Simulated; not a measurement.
# O_i (4-fold void) (−2) in a 48-atom cell of ThSiO4 (I4_1/amd), part 2 of 2

One charge state (−2) of a self-interstitial in ThSiO4 (I4_1/amd), run in a cell of 48 host atoms with 1 O put in.

Plane-wave PAW DFT, PBEsol; relaxation and single points of a defect supercell at fixed charge in a uniform background.

So far: Set-up; Relaxing the atoms, PBEsol.

## (2) Relaxing the atoms, PBEsol (continued)

Level of this step: plane-wave PAW DFT, PBEsol; relaxation of all atoms of a defect supercell at fixed charge in a uniform background.

Step by step:

| step | energy less that of the first step (eV) | largest force component (eV/Å) |
| --- | --- | --- |
| 1 | 0.0000 | 4.7786 |
| 2 | -3.4705 | 2.0192 |
| 3 | -4.5967 | 0.9275 |
| 4 | -4.8964 | 0.6127 |
| 5 | -5.0649 | 0.3212 |
| 6 | -5.1517 | 0.2209 |
| 7 | -5.1950 | 0.2334 |
| 8 | -5.2828 | 0.4274 |
| 9 | -5.2878 | 0.9129 |
| 10 | -5.4134 | 0.1920 |
| 11 | -5.4191 | 0.0716 |
| 12 | -5.4196 | 0.0163 |

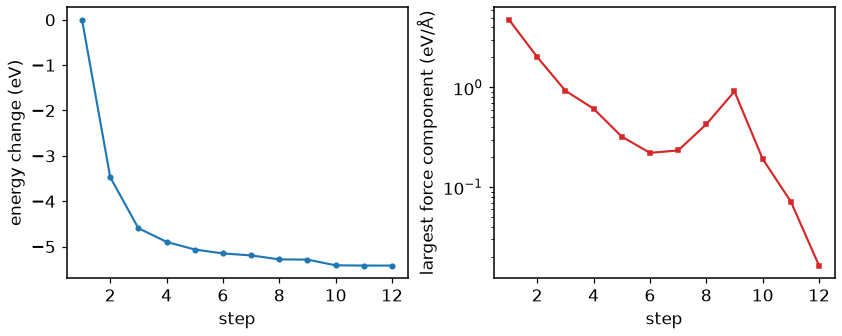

Energy and largest force along the relaxation.

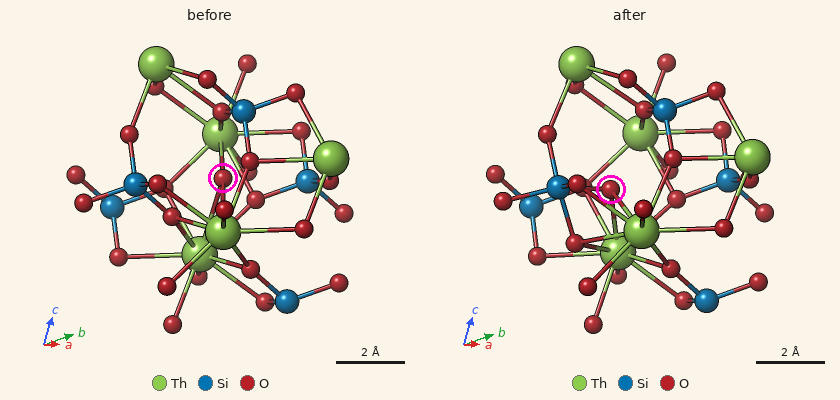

Before and after: the atoms that start within 5 Å of the centre. O49, which moves most, is ringed if it is among them.

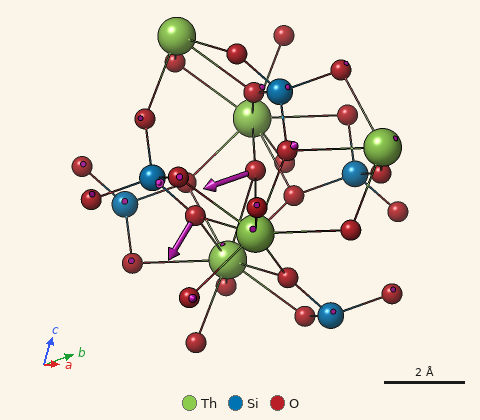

Displacements in the relaxation from the typed sites near the centre, exaggerated, the mean shift taken out; the longest in the cell stands for 1.07 Å.

The atoms that moved most (Å, from the sites as typed, ahead of the random displacement, the mean shift of all atoms taken out):

| atom | dx | dy | dz | length |
| --- | --- | --- | --- | --- |
| O49 | -0.867 | 0.385 | -0.496 | 1.070 |
| O24 | -0.953 | -0.019 | 0.037 | 0.954 |
| Si16 | 0.037 | -0.217 | 0.068 | 0.230 |
| O32 | 0.099 | 0.131 | 0.104 | 0.195 |
| O17 | -0.023 | 0.141 | 0.105 | 0.177 |
| O35 | 0.096 | 0.042 | 0.070 | 0.126 |
| Th5 | 0.038 | -0.083 | -0.060 | 0.110 |
| O25 | 0.035 | -0.099 | -0.028 | 0.109 |

The largest force component ends at 0.0163 eV/Å, within the tolerance of 0.02 eV/Å. The energy fell by 5.42 eV, counted from the randomly displaced start.

Neighbours of O49 at the end:

| atom | distance (Å) |
| --- | --- |
| Si16 | 1.774 |
| O24 | 1.981 |
| Th4 | 2.485 |
| O39 | 2.518 |
| Th5 | 2.543 |
| O32 | 2.572 |
| O25 | 2.643 |
| O35 | 2.678 |

Among the atoms that came to bonding distance: Si16–O49 1.77 Å (from 2.98).

## (3) Levels and charges at this geometry

Defect states can disperse in a cell of this size, so the energy is taken again at a 2×2×2 shifted mesh, on the relaxed structure. This run also reports how far each state near the gap is spread, and the spin density at the nuclei.

The sampling is now a 2×2×2 shifted mesh.

The input, qm2_M2.point/input.yaml:

```yaml
crystal:
  checkpoint: "../qm2_M2.relax.run"
  host: checkpoint
total_charge: -2
basis:
  ecutwfc: 420
  xc_grid: 2
hamiltonian:
  xc: pbesol
kpoints:
  mp_grid: { grid: [2, 2, 2], shift: [0.5, 0.5, 0.5] }
magnetization:
  spin_polarized: true
  initial_magnetization: 2
  spin_locking: { lock_magnetization: hard }
scf:
  occupations: { method: fermi_dirac, width: 0.01 }
  max_iter: 100
output:
  forces: true
  eigenvalues: true
  charged_corrections:
    epsilon: [3.7, 3.7, 3.93]
    static_epsilon: [13.47, 13.47, 11.97]
    defect_position: [0.75, 0.75, 0.515796]
  eigenstates: { localisation: true }
  populations: true
  efg: {}
checkpoint:
  read: "../qm2_M2.relax.run"
  write: "../qm2_M2.point.run"
  compress: false
  write_wavefunctions: false
  write_every: 100000
```

The run is started by

```console
$ dft run input.yaml --threads 4 --pin off --max-ram 7536MiB --backend cpu --events-out ev --progress --plain --runs-dir out
```

Numbers of over 12 decimals in the logs are rounded to 6 here.

Log:

```text
[...]
crystal.checkpoint: the structure is that of <dir>, a `relax` run, at its step 12: its result, under pbesol at a charge of -2 e; 49 atoms read, 0 with a starting moment; crystal.structure_sha256 for this input is
Th: projections on atomic orbitals take those of the free atom [Xe 4f14 5d10] 5f0 6s2 6p6 6d2 7s2, of charge +0.00 (hamiltonian.pseudopotentials.projection_atoms); [...]
Th: output.efg is read without spin–orbit coupling, which moves field gradients at and beside such atoms by some per cent and up to a factor of two; PAW files take it under magnetization.noncollinear and magnetization.spin_orbit
[...]
Crystal: 49 atoms, lattice volume = 640.664 Å³
Basis set: ecut = 420 eV, 12505 PW (Γ), exchange–correlation on 128×128×144 points (8 copies of the dense FFT grid, shifted against one another)
Bands: 214, of which v1, the nominal top of the filled ones, is band 164 counted from 1 (163 counted from 0)
Symmetry: 1 space group operations
[...]
k-points: 4 of 8 (time reversal used)
[...]
Stability of the state it starts from, as read at its close in the collinear treatment: not read negative (Ritz values of 1 − χ₀K, real part plus size of imaginary part, from 0.99 to 1.2, by its mixing steps under no symmetry); [...]
Starting moments: Σ|m| = 2 μB on 49 of 49 sites; this step starts from the density that it was given
[...]
iter 1 solved again at ethr=1.29e-5 eV; its pass at ethr=3.10e-3 eV (dr2=4.23e-2 eV) is discarded
SCF iter   1: F=—  HF=-127984.155361 eV  |F-HF|=—  |Δ(HF+E_count)|=         —  Δρ=2.40e-3 (↑2.40e-3 ↓2.00e-4)  dr2=3.94e-2  dr2_m=8.36e-3  M=2.000 μB ∫|m|=2.130 μB  β_m=0.30  ethr=1.29e-5  ⟨swp⟩=4.1  Hψ=11117  notcnv=0
[...]
spin=Collinear: Kerker preconditioning applied to the charge; magnetization (m = ρ↑ − ρ↓) channel mixes plain (no charge-response kernel on spin).
SCF iter   2: F=—  HF=-127984.154250 eV  |F-HF|=—  |Δ(HF+E_count)|=   1.11e-3  Δρ=1.57e-3 (↑1.57e-3 ↓1.66e-4)  dr2=1.37e-2  dr2_m=3.61e-3  M=2.000 μB ∫|m|=2.128 μB  β_m=0.53  ethr=1.20e-5  ⟨swp⟩=6.5  Hψ=2299  notcnv=0
[...]
SCF iter  12: F=-127984.154538 eV  HF=-127984.154538 eV  |F-HF|=8.15e-9  |Δ(HF+E_count)|=   1.03e-8  Δρ=5.88e-7 (↑5.88e-7 ↓5.44e-7)  dr2=1.85e-8  dr2_m=2.42e-10  M=2.000 μB ∫|m|=2.119 μB  ethr=3.05e-11  ⟨swp⟩=4.0  Hψ=4184  notcnv=0
SCF 1 converged in 12 iterations: F = -127984.154538 eV  dr2 = 1.85e-8
[...]
SCF converged after 12 iterations
[...]
Magnetization: 2.0000 μB (165.0000 up, 163.0000 down)
Absolute magnetization: 2.1182 μB (∫|ρ↑−ρ↓|, with the PAW one-centre terms)
[...]
Per-site moments (μB) at R_I (Å): [(0.055325, 0.968326), (0.090867, 0.977373), (0.055042, 0.969101), [... 46 left out ...]
Free energy (F): -127984.154538 eV
[...]
Internal energy: -127984.149438 eV  (E = F + TS)
E sigma→0 (E₀):  -127984.151988 eV
Entropy (-TS):   -0.005100 eV (-0.104 meV/atom)
Fermi energy:    11.622931 (↑ 13.025803, ↓ 9.117933) eV
[...]
--- Forces (eV/Å), atoms counted from 1 ---
  atom   1  Th     0.00627919    -0.00212740    -0.01863740
  atom   2  Th    -0.00055819    -0.05247102     0.02043217
  [... 1 atom left out ...]
  atom   4  Th     0.01710721     0.06519001    -0.00446823
  atom   5  Th    -0.00778909    -0.01345605    -0.04836626
  [... 6 atoms left out ...]
  atom  12  Si    -0.00959409    -0.02001176    -0.01471866
  [... 3 atoms left out ...]
  atom  16  Si     0.00595981    -0.03376918     0.06454946
  [... 7 atoms left out ...]
  atom  24  O     -0.00744506     0.02644976    -0.00797463
  [... 7 atoms left out ...]
  atom  32  O      0.01503533     0.01787177    -0.01534968
  [... 2 atoms left out ...]
  atom  35  O      0.01850213     0.02387096     0.00942122
  [... 7 atoms left out ...]
  atom  43  O      0.03999339    -0.02200787     0.06133352
  [... 1 atom left out ...]
  atom  45  O     -0.00720604    -0.01585765     0.05910756
  [... 3 atoms left out ...]
  atom  49  O     -0.00352712     0.03090675    -0.00917734
  max |Σ_I F_I| component: 5.90e-5 eV/Å
--- PAW observables at the nuclei: V_zz in 10²¹ V/m², potentials from the cell's mean, atoms counted from 1 ---
  [... 6 lines on atoms farther from the defect left out ...]
  atom   4  Th V_zz =    +8.749180   η = 0.4581   by run symmetry: allowed
            electrostatic potential = -20415.533940 V   contact ρ = 31035222.069965 e/Å³   contact ρ_s (e/Å³): all electrons -1.234894, valence +0.590964
  atom   5  Th V_zz =    -9.398075   η = 0.8639   by run symmetry: allowed
[...]
atom  12  Si V_zz =    -2.054645   η = 0.5346   by run symmetry: allowed
[...]
atom  16  Si V_zz =    +2.108956   η = 0.4051   by run symmetry: allowed
[...]
atom  24  O  V_zz =    +7.788162   η = 0.6496   by run symmetry: allowed
[...]
atom  32  O  V_zz =    +5.099218   η = 0.1993   by run symmetry: allowed
[...]
atom  35  O  V_zz =    +5.024736   η = 0.1735   by run symmetry: allowed
[...]
atom  43  O  V_zz =    +5.109480   η = 0.2301   by run symmetry: allowed
[...]
atom  45  O  V_zz =    +4.864357   η = 0.1355   by run symmetry: allowed
[...]
atom  49  O  V_zz =    +7.750011   η = 0.6537   by run symmetry: allowed
[...]
F Makov-Payne    = n/a  (the rows are of the electrons' constant alone; dft place-levels tells what screens the charge)
[...]
--- Band table (eV; the first three rows and the last of 8) ---
[...]
[... further k-points left out ...]
--- Löwdin populations: 49 sites ---
  site symbol       q [e]    m [muB]
     0     Th     10.9066     0.0933
     1     Th     10.9135     0.1530
  [... 1 atom left out ...]
     3     Th     10.9329     0.1295
     4     Th     10.9140     0.0502
  [... 6 atoms left out ...]
    11     Si      2.3751     0.0035
  [... 3 atoms left out ...]
    15     Si      2.4181    -0.0132
  [... 7 atoms left out ...]
    23      O      6.4992     0.4994
  [... 7 atoms left out ...]
    31      O      6.6356     0.0069
  [... 2 atoms left out ...]
    34      O      6.6457     0.0202
  [... 7 atoms left out ...]
    42      O      6.6524    -0.0006
  [... 1 atom left out ...]
    44      O      6.6413    -0.0006
  [... 3 atoms left out ...]
    48      O      6.5001     0.4993
  spilling = 0.007431 (of n_electrons = 328.000000)
```

Elapsed: 86 s, on 4 threads of Arm Neoverse V2, shared host; peak memory 3.2 GiB; 5.3 min of CPU time.

Reading the cycles: dr2 is the Hartree energy of the density residual (eV), the measure of convergence; HF is the Harris–Foulkes estimate of the energy, which meets the free energy F at convergence.

Under PBEsol at a 2×2×2 shifted mesh the largest force component on this structure is 0.07 eV/Å.

From eigenstates.tsv, first k-point; energies on the run's zero. The participation number counts the atoms that a state is spread over, of 49; bands count from 0.

| spin | band | energy (eV) | occupation | participation | largest share on | share |
| --- | --- | --- | --- | --- | --- | --- |
| down | 157 | 7.445 | 1.00 | 20.5 | O21 | 0.08 |
| down | 158 | 7.534 | 1.00 | 16.4 | O44 | 0.14 |
| down | 159 | 7.591 | 1.00 | 25.2 | O27 | 0.09 |
| down | 160 | 7.642 | 1.00 | 19.9 | O27 | 0.10 |
| down | 161 | 7.714 | 1.00 | 17.0 | O25 | 0.12 |
| down | 162 | 8.016 | 1.00 | 7.6 | O24 | 0.24 |
| down | 163 | 10.231 | 0.00 | 2.6 | O49 | 0.44 |
| down | 164 | 13.027 | 0.00 | 21.0 | Th8 | 0.09 |
| down | 165 | 13.167 | 0.00 | 12.1 | Th5 | 0.17 |
| down | 166 | 13.237 | 0.00 | 13.2 | Th6 | 0.13 |
| down | 167 | 13.261 | 0.00 | 12.7 | Th1 | 0.13 |
| up | 159 | 7.540 | 1.00 | 18.7 | O25 | 0.13 |
| up | 160 | 7.587 | 1.00 | 25.2 | O25 | 0.08 |
| up | 161 | 7.653 | 1.00 | 26.6 | O25 | 0.09 |
| up | 162 | 7.851 | 1.00 | 11.5 | O24 | 0.15 |
| up | 163 | 8.777 | 1.00 | 2.9 | O49 | 0.42 |
| up | 164 | 12.939 | 1.00 | 17.6 | Th8 | 0.12 |
| up | 165 | 13.072 | 0.01 | 11.3 | Th4 | 0.19 |
| up | 166 | 13.137 | 0.00 | 8.2 | Th6 | 0.28 |
| up | 167 | 13.177 | 0.00 | 8.9 | Th8 | 0.24 |
| up | 168 | 13.203 | 0.00 | 12.9 | Th1 | 0.13 |
| up | 169 | 13.233 | 0.00 | 11.9 | Th7 | 0.14 |

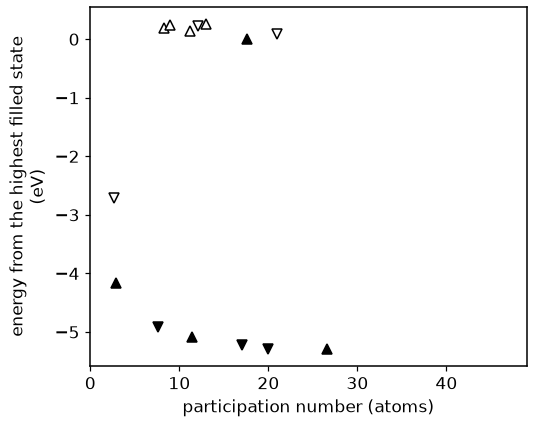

States next to the filling edge at the first k-point: energy against spread. Filled marks are occupied, open marks empty; triangles up and down are the spins.

Löwdin populations of the atoms near the centre, and their excess over far atoms of the same element, which can also hold differences between inequivalent host sites (the log counts sites from 0):

| atom | distance from the centre (Å) | electrons | excess |
| --- | --- | --- | --- |
| O49 | 1.07 | 6.500 | -0.152 |
| O43 | 2.05 | 6.652 | 0.001 |
| O35 | 2.08 | 6.646 | -0.006 |
| O32 | 2.19 | 6.636 | -0.016 |
| Si12 | 2.43 | 2.375 | -0.008 |
| Th4 | 2.62 | 10.933 | 0.022 |
| Si16 | 2.80 | 2.418 | 0.035 |
| Th5 | 2.86 | 10.914 | 0.003 |

The largest moments in the atoms' spheres: O24 0.41, O49 0.41, Th8 0.11, Th6 0.11, Th2 0.09, Th4 0.09 μB.

Contact couplings A = (2/3) μ0 ge μB gN μN ρs / (2S h), for each element's most abundant magnetic isotope:

| atom | isotope | distance from the centre (Å) | contact spin density (e/Å³) | A (MHz) |
| --- | --- | --- | --- | --- |
| Si13 | 29Si | 5.35 | 0.458 | -30.2 |
| Si15 | 29Si | 3.01 | 0.419 | -27.6 |
| Si9 | 29Si | 4.12 | 0.365 | -24.0 |
| Si11 | 29Si | 4.19 | 0.259 | -17.1 |
| Th4 | 229Th | 2.62 | -1.23 | -13.2 |
| Si10 | 29Si | 5.68 | 0.187 | -12.3 |
| Si12 | 29Si | 2.43 | 0.186 | -12.2 |
| O49 | 17O | 1.07 | 0.241 | -10.8 |
| O24 | 17O | 2.91 | 0.240 | -10.8 |
| Th5 | 229Th | 2.86 | -0.573 | -6.1 |

From the caveats of place-levels on the PBEsol run of this state at a 2×2×2 shifted mesh, each cut to its opening words:

- charge −2 (2 μB): it parts from the run at its places by a charge that spreads by about 1.7 Å along one vector (1.4 Å or more is wide), by the spins about the atoms, where the [...]
- charge −2 (2 μB): its alignment with the host at atomic sites is doubtful: a part of the defect, O at [0.9370, 0.4849, 0.3824], stands 2.91 Å off the defect's place or the [...]
- charge −2 (2 μB): its displacements don't fall off away from the defect: farther atoms stand 0.054 Å off the host's places
- charge −2 (2 μB): its moments are held at its close (magnetization.spin_locking), by a field of 1.400 eV a Bohr magneton, and its energy and levels are of the state that this [...]

## (4) What came out

```json
{"charge": "−2", "total moment": "2.00 μB, locked in the input", "energy over the lowest state of this charge, uncorrected": "3.16 eV", "energy gained in the first finished relaxation of this state as set up": "5.42 eV, from the start as set up", "largest displacement from the places given at the start": "1.07 Å", "neighbours of O49": "Si 1.77, O 1.98, Th 2.48, O 2.52, Th 2.54, O 2.57 Å", "correction by place-levels, image charge and alignment (PBEsol)": "-0.01 eV", "states at the filling edge": "filled in part", "largest moment in an atom's sphere": "0.41 μB on O24; 1 other comes within a tenth of that"}
```

In words: At charge −2 the cell relaxes by 5.42 eV from its start (a figure that depends in part on that start) in its first finished relaxation; after the last one (PBEsol) atoms stand up to 1.07 Å from the places given at the start. place-levels (PBEsol) holds charge −2 at 0 μB (lowest) and 2 μB (2.86 eV over the lowest), and puts (−1/−2) at 2.41 eV above the valence top, with a gap of 4.98 eV. Another run of this charge, with another spin or start, lies 3.16 eV lower under PBEsol at a 2×2×2 shifted mesh, so this is not the ground state. The energy fell by 5.420 eV from the randomly displaced start; against the sites as typed, O49 ends farthest off, by 1.07 Å, once the mean shift is taken out. O49 ends 1.07 Å from where it was put, so the defect's name tells the start alone. Under PBEsol at a 2×2×2 shifted mesh, some levels at the filling edge are filled in part, under a smearing of 0.01 eV. What this leaves open: PBEsol makes the gap too small and tends to spread out bound carriers; spin–orbit coupling, which can matter with heavy atoms, is left out.

[Logs are printed without paths, hosts, clocks, repeated set-up lines and the standing remarks that a program may print on its own settings, such as how far it seeks lower states.]

[Hosts, paths, dates, database ids (printed as entryN), source tags and the programs' standing remarks are cut or masked in the printed files.]

[A defect's name tells the site on which it was built; relaxed atoms can leave that site.]

[For some hosts the program warned that the k-mesh of the response run may be too coarse for force constants and the static dielectric constant; such warnings are not shown here.]
